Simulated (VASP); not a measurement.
# Where the states of Sr₂MoO₄ lie

Sr₂MoO₄ in the tetragonal space group I4/mmm, with a = 3.883 Å and c = 12.866 Å. An AM05 calculation by VASP (9 × 9 × 9 k-points). The cell was relaxed with AM05. Zero is the Fermi level.

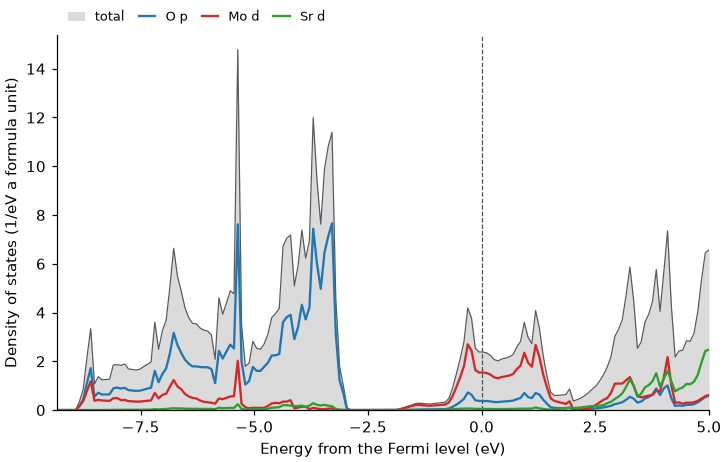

At the Fermi level there are 2.4 states per eV and formula unit; within 0.3 eV of it the states are mostly Mo d (about 65 %), then O p (15 %). That is more than the 1.00 that the 2 eV below average. By $\gamma = \pi^2 k_B^2 N(E_F)/3$ this means an electronic heat capacity of 5.6 mJ/(mol K²) times the temperature, before electron–phonon coupling raises it. From about −1.7 eV up to zero the filled states follow one another without a break and hold 2 electrons a formula unit; taken together they are mostly Mo d (about 65 %), then O p (15 %). The next group, from −8.8 to −3.0 eV, holds 24 electrons: mostly O p (about 55 %). The run's other 32 electrons a formula unit lie deeper. The curves by orbital and the shares of the total count only what lies inside spheres round the atoms; the rest lies between them. The run leaves out spin–orbit coupling, which splits some of these states by up to a few tenths of an eV.

Measured cost: 53 s on 4 MPI ranks of Intel Xeon 6975P-C (Granite Rapids), shared host (VASP, SCF and DOS, AM05, Sr2MoO4, 7 atoms, k-mesh 9×9×9, cutoff 520 eV).
